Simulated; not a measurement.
# F on Al2Ru (101)

The task, for Al2Ru: cut and relax a (101) slab, then find where and how strongly F adsorbs.

Computed with an electronic-structure code (DFT r2SCAN, scalar-relativistic, plane waves, PAW, unless a step's input says otherwise).

2 further runs of the same task are left out: 2 set aside as unsound or not needed.

### Step 1. The starting structure

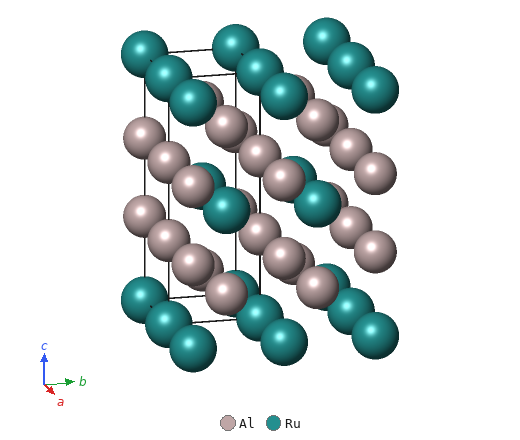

The starting structure, seen slightly off an axis (aluminium light grey, ruthenium teal). 2×2×1 cells are drawn. Atoms on the faces are drawn again on the opposite ones. The cell drawn here is the conventional one.

As a file:

```cif
data_structure
_symmetry_space_group_name_H-M 'P 1'
_symmetry_Int_Tables_number 1
_cell_length_a 4.7647
_cell_length_b 4.7647
_cell_length_c 4.7647
_cell_angle_alpha 141.754
_cell_angle_beta 141.754
_cell_angle_gamma 55.200
_cell_volume 41.15
loop_
_atom_site_label
_atom_site_type_symbol
_atom_site_fract_x
_atom_site_fract_y
_atom_site_fract_z
_atom_site_occupancy
Al1 Al 0.65909 0.65909 0.00000 1
Al2 Al 0.34091 0.34091 0.00000 1
Ru1 Ru 0.00000 0.00000 0.00000 1
```

It goes back to an entry of the Materials Project, which need not be the stable form.

It is the result of an earlier relaxation at this level (volume 13.72 Å³/atom; gap on the mesh: none (metal)).

### Step 2. The slab

Miller indices refer to the conventional cell of the relaxed bulk, I4/mmm (No. 139): a = 3.122 Å, b = 3.122 Å, c = 8.445 Å, α = 90.00°, β = 90.00°, γ = 90.00°.

A (101) slab, 7.8 Å thick as cut, with 17 Å of vacuum; its outer planes are Ru (top) and Al (bottom).

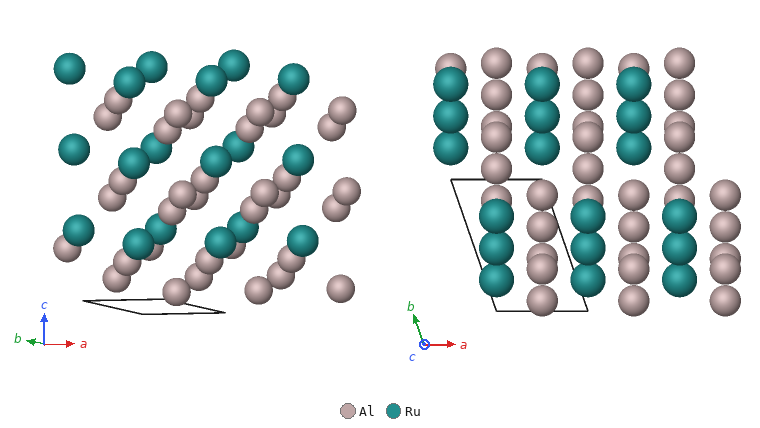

The slab as cut, seen from the side (left, normal up) and from above (right); aluminium light grey, ruthenium teal. 3×2 surface cells are drawn, with atoms on the cell's edges repeated; the outline under the slab is one cell, and the vacuum is left out.

### Step 3. Relaxing the clean slab

Contents of input.yaml:

```yaml
crystal:
  lattice:
    - [3.12182051, 0.0, 0.0]
    - [-1.560910255, 4.5017637688, 0.0]
    - [0.0, 0.0, 24.7862389771]
  atoms:
    - { symbol: Al, position: [0.7000790473, 0.4001580947, 0.3429322217] }
    - { symbol: Al, position: [0.4201447565, 0.8402895129, 0.3805217862] }
    - { symbol: Ru, position: [0.1202238038, 0.2404476076, 0.4207951588] }
    - { symbol: Al, position: [0.8203028512, 0.6406057023, 0.4610685314] }
    - { symbol: Al, position: [0.5403685603, 0.0807371206, 0.498658096] }
    - { symbol: Ru, position: [0.2404476076, 0.4808952152, 0.5389314686] }
    - { symbol: Al, position: [0.940526655, 0.8810533099, 0.5792048412] }
    - { symbol: Al, position: [0.6605923641, 0.3211847282, 0.6167944057] }
    - { symbol: Ru, position: [0.3606714114, 0.7213428229, 0.6570677783] }
basis:
  ecutwfc: 500
kpoints:
  mp_grid: { grid: [10, 7, 1] }
hamiltonian:
  xc: r2scan
scf:
  occupations: { method: gaussian, width: 0.1 }
output:
  forces: true
  eigenvalues: true
  write_density: true
  write_potential: true
  elf: true
  volumetric_format: npy
relax:
  adjacent_minimum: "off"
  f_tol: 0.03
  max_steps: 70
  constraints: [{ sites: [0, 1, 2, 3] }]
efield:
  axis: 3
  dipole_correction: true
  ramp_width: 0.04
```

Started as:

```
$ dft run input.yaml --threads 2 --pin off --max-ram 5120MiB --backend cpu --events-out ev --progress --plain --runs-dir out
```

Output:

```text
Warning: crystal.symmetry: narrowed to the stabiliser of the k-point mesh — unitary ops 2 → 1; excluded 1 operation that carries a point of the 10×7×1 mesh (shift [0, 0, 0]) off the mesh (the run samples exactly the mesh kpoints.mp_grid names, as under crystal.symmetry.detect: false, and its converged state has the mesh's symmetry, not the crystal's; ε∞, the Born charges and the force constants of a linear response (`dielectric:` by the response, `phonons.method: dfpt`) are averaged over those of the crystal's operations that the state keeps within a tolerance, where `mesh_tensors`, `unaveraged_element` or `gamma_mean_max_change_ev_ang2` stands beside them; a row that `dielectric.field_direction` solves alone is averaged likewise, with nothing beside; a Γ-centred mesh of equal divisions is mapped onto itself by every operation and keeps the whole group, as does a half-shifted one under kpoints.further_shifts: images)
Warning: RAYON_NUM_THREADS=2 ignored (pool sized by the plan → 2); use --threads N
Engine: dft, x86_64-unknown-linux-gnu
Pseudopotentials: kind: paw
Pseudopotential: Al, paw, valence charge 3, recommended cutoff 500 eV (meta_gga), Al.paw
Pseudopotential: Ru, paw, valence charge 16, recommended cutoff 500 eV (meta_gga), Ru.paw
Functional definition: r2SCAN
  parameter k0 = 0.174
  parameter k1 = 0.065
  parameter a1 = 4.9479
  exchange = r2scan_x(k0 = k0, k1 = k1, a1 = a1)
  correlation = r2scan_c
Crystal: 9 atoms, lattice volume = 348.338 Å³
Basis set: ecut = 500 eV, 8867 PW (Γ), exchange–correlation on 96×144×768 points (64 copies of the dense FFT grid, shifted against one another)
Bands: 42, of which v1, the nominal top of the filled ones, is band 33 counted from 1 (32 counted from 0)
Symmetry: 1 space group operations
k-points: 36 of 70 (time reversal used)
Non-local potential: Al, projectors of the file, l = 0: 2, l = 1: 2, l = 2: 1
Non-local potential: Ru, projectors of the file, l = 0: 3, l = 1: 2, l = 2: 2, l = 3: 1
PAW form: soft (Blöchl's): semilocal exchange-correlation on the pseudo side does not see the compensation charge
PAW frozen core: Al, regenerated for the run's functional (the file was generated under x = pbe(κ = 0.804, μ = 0.2195149727645171), c = pbe(β = 0.06672455060314922))
PAW frozen core: Ru, regenerated for the run's functional (the file was generated under x = pbe(κ = 0.804, μ = 0.2195149727645171), c = pbe(β = 0.06672455060314922))
PAW one-centre angular grid: Al, 302 points (default); XC on 160 Gauss nodes
PAW one-centre angular grid: Ru, 590 points (default); XC on 160 Gauss nodes
Initial density: superposition of atomic densities (neutral atoms: chi_scale 0, normalization atom), corrected by the library's trained network
Initial wavefunctions: pseudopotential atomic-orbital guess
Functional: x = r2scan, c = r2scan; τ floored in thin density (d = 2e-4 eV/Å³)
SCF iter   1: F=—  HF=-20915.671717 eV  |F-HF|=—  |Δ(HF+E_count)|=         —  Δρ=6.95e-3  dr2=6.36e-1  dr2_τ=9.42e-2  ethr=1.77e-3  p=0.004 e·Å  D=2.19e-3 V/Å  ΔV_dip=-0.05 eV  dr2_dipole=1.45e-1  V_vac-E_F(+/−)=4.14/4.20 eV  ⟨swp⟩=10.4  Hψ=8240  notcnv=0  defer=1
efield: sawtooth ramp at fractional position 0.9800 (placed from the atoms, in the widest stretch of the axis that holds none; the zero of the levels goes with the place), width 0.0400; the density the first Hamiltonian is built on has a dipole p = 0.004 e·Å; the dipole correction subtracts the counter field D = 2.19e-3 V/Å, which shifts the + side's vacuum level by -0.05 eV against the − side's; the planar-averaged density in the ramp window peaks in size at 1.1e-5 e/Å³
preconditioner: auto → LDOS  [metal: Δε(μ)=0.011 eV  Ē_g=5.843 eV  σ=0.100 eV  W_gap=0.06  n_scr=42 (ndim 8)  ℏωp=12.9 eV  f_vac=0.542  D(μ)=3.95/eV (n_scr^D=16)  β→1.0]
SCF iter   2: F=—  HF=-20915.718342 eV  |F-HF|=—  |Δ(HF+E_count)|=   4.66e-2  Δρ=4.29e-3  dr2=4.23e-1  dr2_τ=1.45e-2  ethr=9.64e-4  p=0.030 e·Å  D=1.54e-2 V/Å  ΔV_dip=-0.38 eV  dr2_dipole=1.83e-1  V_vac-E_F(+/−)=3.87/4.25 eV  ⟨swp⟩=2.0  Hψ=2004  notcnv=0  defer=107
SCF iter   3: F=—  HF=-20915.713573 eV  |F-HF|=—  |Δ(HF+E_count)|=   4.77e-3  Δρ=8.39e-4  dr2=4.80e-3  dr2_τ=3.74e-4  ethr=6.41e-4  p=0.033 e·Å  D=1.73e-2 V/Å  ΔV_dip=-0.43 eV  dr2_dipole=1.88e-4  V_vac-E_F(+/−)=3.87/4.30 eV  ⟨swp⟩=1.6  Hψ=1467  notcnv=0  defer=107
SCF iter   4: F=—  HF=-20915.715158 eV  |F-HF|=—  |Δ(HF+E_count)|=   1.58e-3  Δρ=2.87e-4  dr2=4.31e-4  dr2_τ=2.92e-5  ethr=7.27e-6  p=0.038 e·Å  D=2.00e-2 V/Å  ΔV_dip=-0.50 eV  dr2_dipole=3.78e-6  V_vac-E_F(+/−)=3.82/4.32 eV  ⟨swp⟩=2.0  Hψ=2208  notcnv=0  defer=107
SCF iter   5: F=—  HF=-20915.715290 eV  |F-HF|=—  |Δ(HF+E_count)|=   1.32e-4  Δρ=1.95e-4  dr2=2.46e-4  dr2_τ=1.54e-5  ethr=6.52e-7  p=0.041 e·Å  D=2.13e-2 V/Å  ΔV_dip=-0.53 eV  dr2_dipole=2.33e-6  V_vac-E_F(+/−)=3.80/4.33 eV  ⟨swp⟩=2.6  Hψ=2855  notcnv=0  defer=107
SCF iter   6: F=—  HF=-20915.715271 eV  |F-HF|=—  |Δ(HF+E_count)|=   1.94e-5  Δρ=6.37e-5  dr2=2.46e-5  dr2_τ=2.31e-6  ethr=3.73e-7  p=0.041 e·Å  D=2.15e-2 V/Å  ΔV_dip=-0.53 eV  dr2_dipole=1.38e-7  V_vac-E_F(+/−)=3.80/4.33 eV  ⟨swp⟩=2.2  Hψ=2325  notcnv=0  defer=107
SCF iter   7: F=-20915.715273 eV  HF=-20915.715274 eV  |F-HF|=1.08e-6  |Δ(HF+E_count)|=   3.06e-6  Δρ=2.46e-5  dr2=3.85e-6  dr2_τ=3.13e-7  ethr=3.41e-8  p=0.042 e·Å  D=2.17e-2 V/Å  ΔV_dip=-0.54 eV  dr2_dipole=1.68e-7  V_vac-E_F(+/−)=3.80/4.34 eV  ⟨swp⟩=26.3  Hψ=18292  notcnv=0
SCF 1 converged in 7 iterations: F = -20915.715273 eV  dr2 = 3.85e-6
relax step   1: F+E_penalty+E_count = -20915.71527280 eV  Δ(F+E_penalty+E_count) = +0.000e0 eV  max|allowed force component| = 2.182e0 eV/Å  Δτ_max = 0.0000 Å  (7 SCF iters, dr2 threshold 2.25e-5 eV, accepted)
[... 13 lines left out ...]
relax step   2: F+E_penalty+E_count = -20916.00381569 eV  Δ(F+E_penalty+E_count) = -2.885e-1 eV  max|allowed force component| = 8.201e-1 eV/Å  Δτ_max = 0.1948 Å  (7 SCF iters, dr2 threshold 1.00e-4 eV, accepted)
[... 9 lines left out ...]
relax step   3: F+E_penalty+E_count = -20916.03646155 eV  Δ(F+E_penalty+E_count) = -3.265e-2 eV  max|allowed force component| = 1.263e-1 eV/Å  Δτ_max = 0.0702 Å  (6 SCF iters, dr2 threshold 4.20e-5 eV, accepted)
[... 9 lines left out ...]
relax step   4: F+E_penalty+E_count = -20916.03823966 eV  Δ(F+E_penalty+E_count) = -1.778e-3 eV  max|allowed force component| = 3.563e-2 eV/Å  Δτ_max = 0.0119 Å  (6 SCF iters, dr2 threshold 9.97e-7 eV, accepted)
[... 9 lines left out ...]
relax step   5: F+E_penalty+E_count = -20916.03851679 eV  Δ(F+E_penalty+E_count) = -2.771e-4 eV  max|allowed force component| = 1.338e-2 eV/Å  Δτ_max = 0.0141 Å  (6 SCF iters, accepted)
iter 1 solved again at ethr=1.22e-10 eV; its pass at ethr=3.10e-3 eV (dr2=8.06e-8 eV) is discarded
SCF iter   1: F=—  HF=-20916.038517 eV  |F-HF|=—  |Δ(HF+E_count)|=         —  Δρ=4.19e-6  dr2=8.11e-8  dr2_τ=4.70e-9  ethr=1.22e-10  p=0.024 e·Å  D=1.24e-2 V/Å  ΔV_dip=-0.31 eV  dr2_dipole=9.18e-10  V_vac-E_F(+/−)=3.97/4.27 eV  ⟨swp⟩=1.0  Hψ=4800  notcnv=0
efield: sawtooth ramp at fractional position 0.9800 (kept from the solve that this one continues, or follows in the run), width 0.0400; the density the first Hamiltonian is built on has a dipole p = 0.024 e·Å; the dipole correction subtracts the counter field D = 1.24e-2 V/Å, which shifts the + side's vacuum level by -0.31 eV against the − side's; the planar-averaged density in the ramp window peaks in size at 3.2e-6 e/Å³
preconditioner: auto → LDOS  [metal: Δε(μ)=0.055 eV  Ē_g=5.869 eV  σ=0.100 eV  W_gap=0.29  n_scr=42 (ndim 8)  ℏωp=12.9 eV  f_vac=0.547  D(μ)=3.26/eV (n_scr^D=10)  β→1.0]
SCF iter   2: F=-20916.038517 eV  HF=-20916.038517 eV  |F-HF|=6.26e-8  |Δ(HF+E_count)|=   6.96e-8  Δρ=3.63e-6  dr2=8.39e-8  dr2_τ=6.14e-9  ethr=1.22e-10  p=0.024 e·Å  D=1.24e-2 V/Å  ΔV_dip=-0.31 eV  dr2_dipole=1.72e-9  V_vac-E_F(+/−)=3.97/4.27 eV  ⟨swp⟩=13.6  Hψ=13011  notcnv=0
SCF 6 converged in 2 iterations: F = -20916.038517 eV  dr2 = 8.39e-8
WARN: The output density's exchange-correlation potential varies sharply where the density is thin. Do not read a vacuum level from v_tot or v_xc, or from such a field of the output density. On a cell that repeats whose density bears no net charge and no dipole along the vacuum's axis use v_es (v_loc + v_h of the components); under efield.dipole_correction with no amplitude use v_es + v_field, which holds any external_charges[].barrier, or the levels of the report's work_function block, which leave it out; under a non-zero efield.amplitude the vacuum is tilted and has no level; on a cell that repeats and bears such a dipole with no correction it is tilted too, and efield.dipole_correction with no amplitude gives each side of its ramp a level where efield: is served; in a cell that repeats whose density bears a net charge (total_charge, or a fill off its count) it is curved and has none; of a slab under crystal.periodic whose density bears no net charge use v_es, which has a level on each side, short of where the two are joined; of another it falls or rises all the way out and has none; of a slab beside external_charges read slab_vacuum_level instead, which it has where they leave it neutral. The grid or the basis barely resolves most such structure, and the values can differ between equally converged runs; as a rule a tighter scf.convergence.dr2_threshold does not remove it. Where the density itself ripples (under the LDA too) a higher basis.ecutwfc lessens it. The files hold the spikes' plane waves up to the density's cutoff. Files: v_tot_of_output_density and the like, and their columns of v_z.tsv (output.write_potential); v_xc_of_output_density and the like, and their columns of v_comp_z.tsv (output.write_potential_components). Measured: with its Gaussian average of σ = 0.25 Å subtracted twice, the exchange-correlation potential is over 0.1 eV at 2054 of the grid points where the equally averaged density (valence and model cores) is under 1e-3 e/Å³, and 0.561 eV at the most among them, at an averaged density of 3.5e-9 e/Å³. The input density's (outcome.potential() and, of a run that writes arrays, v_tot and v_xc) is over 0.1 eV, so measured, at 843 points of its own thin density, 0.360 eV at the most. See output.write_potential in the manual, Limitations
SCF converged after 2 iterations
Free energy (F): -20916.038517 eV
Harris-Foulkes:  -20916.038517 eV  (|F-HF|=6.26e-8)
Internal energy: -20916.022232 eV  (E = F + TS)
E sigma→0 (E₀):  -20916.030375 eV
Entropy (-TS):   -0.016284 eV (-1.809 meV/atom)
Fermi energy:    2.346949 eV
Dipole field:    D = 0.012339 V/Å  (p = 0.023753 e·Å, saw-weighted, corrected)
Work function:   Φ+ = 3.9679 eV   Φ− = 4.2737 eV
Levels:          The Fermi level and band energies are counted from a zero that moves with the ramp; work functions are not
--- Per-component energies (eV) ---
  E_band       = -1221.464138
  E_kinetic    = 1693.506852
  E_local      = -56056.642937  (includes V_loc(G=0)·N_el)
  E_nonlocal   = 1092.269559
  E_hartree    = 26843.449679
  E_xc         = -774.296286
  E_vxc        = -990.991499  (∫ρ·V_xc dr)
  E_paw        = -13279.429039  (= ΣΔE_a)
  E_vpaw       = -711.405075  (= ΣTr[D̂ρ^β])
  E_aug_tail   = 0.000263  (compensation charges beyond the density's cutoff)
  E_vtau       = 65.328888  (kinetic-family band-sum trace: ∫τ·v_τ [+ j·A + Jᵃ·Aᵃ] dr)
  E_efield     = 0.000147  (sawtooth field / dipole correction)
  E_vefield    = -0.426391  (∫n·V_field dr)
  E_ewald      = 19566.413045
  E_core_change = -1.293515  (= ΣΔE_core)
  E_smearing   = -0.016284  (= −TS)
  E_closure    = -0.000000  (closes the sum)
  Σ components = -20916.038517   (vs F -20916.038517, Δ=0.00e0)
--- Forces (eV/Å), atoms counted from 1 ---
  atom   1  Al    -0.00058400     0.36514040     0.21379791
  atom   2  Al     0.00198132     0.01151494    -0.12676220
  atom   3  Ru    -0.00145247    -0.51179820    -0.35109330
  atom   4  Al    -0.00013340     0.12813497     0.27877145
  atom   5  Al    -0.00052182    -0.00565154    -0.00347894
  atom   6  Ru    -0.00092679    -0.00717642     0.00118456
  atom   7  Al    -0.00053932     0.01352381     0.00320858
  atom   8  Al     0.00119741     0.00069906    -0.01045835
  atom   9  Ru     0.00097344     0.00574397    -0.00537316
  max |Σ_I F_I| component: 2.03e-4 eV/Å
--- Band table (eV; the first three rows and the last of 36) ---
  k-point 0: bands = ["-72.3129", "-72.0904", "-71.3553", "-41.5888", "-41.5871", "-41.5301", "-41.4052", "-41.3086", "-41.2747", "-40.7901", "-40.5814", "-40.5074", "-8.6107", "-7.2712", "-5.3378", "-3.8169", "-3.0172", "-2.1880", "-1.6909", "-1.4261", "-1.1485", "-0.6891", "-0.3716", "-0.1077", "0.0667", "0.4121", "0.5716", "0.8105", "0.8706", "0.9357", "1.6681", "1.7580", "1.9721", "2.5371", "2.6612", "3.6500", "4.2295", "5.2190", "5.7590", "6.2670", "6.4164", "6.7738"]
[... 3 lines left out ...]
--- Relaxed structure (5 steps of the walk, 5 accepted, 0 SCFs on fresh bases) ---
  F+E_penalty+E_count = -20916.03851679 eV   max|allowed force component| = 1.338e-2 eV/Å
  atoms:
    - { symbol: Al, position: [0.7000790473500001, 0.4001580947, 0.34293222170000004] }
    - { symbol: Al, position: [0.42014475645, 0.8402895129, 0.38052178620000005] }
    - { symbol: Ru, position: [0.12022380380000001, 0.24044760760000003, 0.42079515880000007] }
    - { symbol: Al, position: [0.8203028511500001, 0.6406057023, 0.46106853140000004] }
    - { symbol: Al, position: [0.5434475886616448, 0.08695606615858842, 0.49954895868969923] }
    - { symbol: Ru, position: [0.24242570255612467, 0.4847454409275375, 0.5376011437140304] }
    - { symbol: Al, position: [0.9439404849344777, 0.887726236247173, 0.5793352310549098] }
    - { symbol: Al, position: [0.6637934225887657, 0.33036691868073037, 0.6221058959500223] }
    - { symbol: Ru, position: [0.3763677673114457, 0.7526691701213505, 0.6502670671960601] }
```

Wall time 12 min (2 threads of Intel Xeon at 2.50GHz (Skylake/Cascade Lake), shared host); peak memory 1.6 GiB.

Step by step:

| step | energy from step 1 (eV/cell) | largest force component (eV/Å) |
| --- | --- | --- |
| 1 | 0.0000 | 2.1824 |
| 2 | -0.2885 | 0.8201 |
| 3 | -0.3212 | 0.1263 |
| 4 | -0.3230 | 0.0356 |
| 5 | -0.3232 | 0.0134 |

Step 1 is the start.

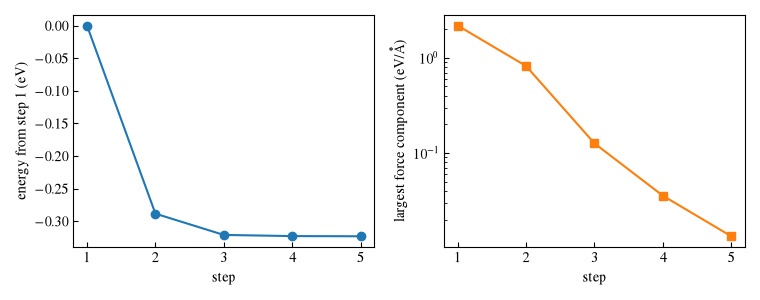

Energy and largest force along the relaxation.

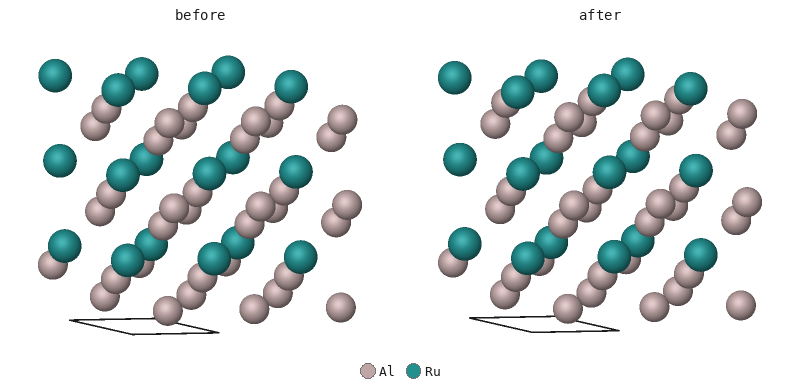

Before and after, at one scale.

The cell repeats along c, and a dipole correction in the vacuum removes the field between the copies.

Atoms 1, 2, 3, 4, counted from 1, stay fixed.

Read from this run: work function 3.97 eV (top face), 4.27 eV (bottom face); dipole along +c 0.024 e·Å per cell.

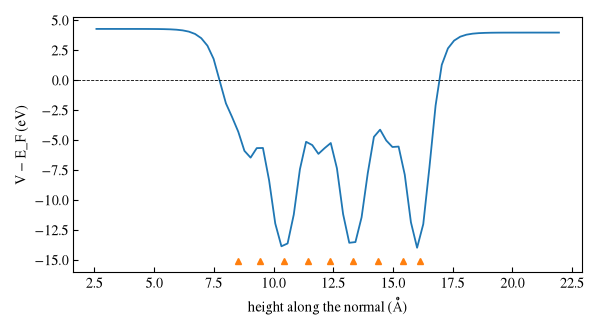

Plane-averaged electrostatic potential energy of an electron across the slab, counted from the Fermi level; triangles mark the atomic planes. The flat parts are the vacuum levels.

Axes a, b and c in the maps are those of this run's conventional cell (a, b, c = 9.004, 3.122, 24.786 Å).

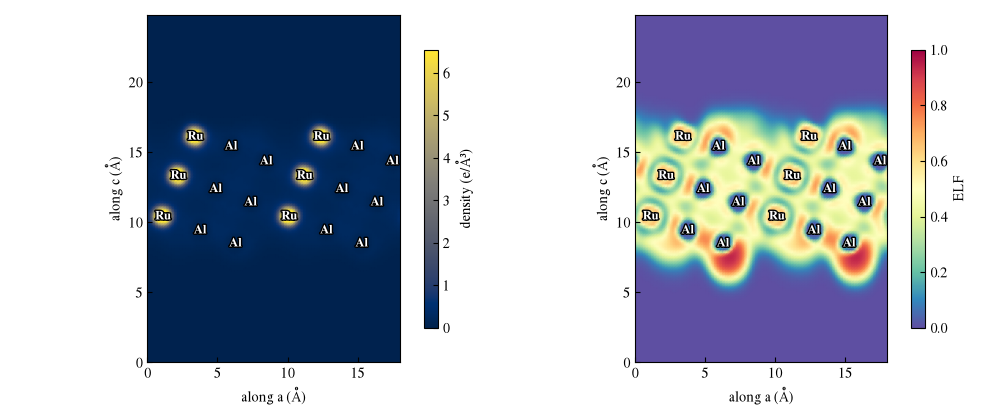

Density (left) and ELF (right) in a lattice plane of the grid's cell (edges 9.00 and 24.79 Å, at 0.000 of the third edge), which holds Al and Ru. Only atoms in the plane are labelled; the density scale stops at 6.55 e/Å³. Both are smooth fields of the valence electrons: close to the nuclei they are not physical.

Outside the cores ELF peaks at 0.94 beside Al, off the lines to its neighbours, 1.2 Å from Al; 0.76 on the Al–Al line, 1.2 Å from Al; 0.73 on the Al–Ru line, 1.1 Å from Al.

[end of part 1 of 3]
